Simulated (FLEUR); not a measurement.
# MnAu: which moments are parallel?

MnAu, cubic, space group Pm3̄m (No. 221). Collinear spins, PBE in FLEUR. Red arrows stand for moments up, blue ones for moments down; the arrows' direction in space is only a way to draw them. Other atoms are drawn small. Thin lines mark a cell that repeats in the calculation.

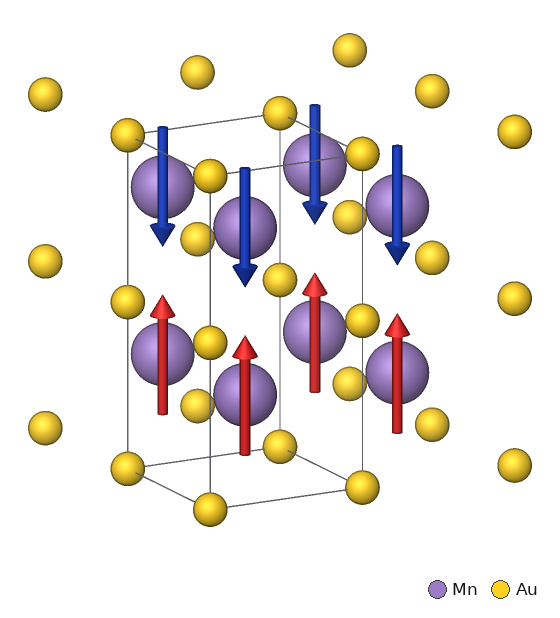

The Mn atoms carry 4.00 μB each, as FLEUR attributes them to the atoms. Counted once each, as many moments point up as down, so the order is antiferromagnetic; the picture shows some atoms more than once. Seen from any one Mn atom, of the 6 Mn at 3.21 Å, 4 are parallel and 2 antiparallel; of the 12 Mn at 4.54 Å, 4 are parallel and 8 antiparallel; all eight Mn at 5.56 Å are antiparallel. One run doesn't tell whether another order has a lower energy.

Run time: 42 s on 4 MPI ranks of Intel Xeon Platinum 8488C (Sapphire Rapids), shared host (FLEUR, SCF, PBE, LAPW, spin-polarised, MnAu, 4 atoms, k-mesh 8×8×4).
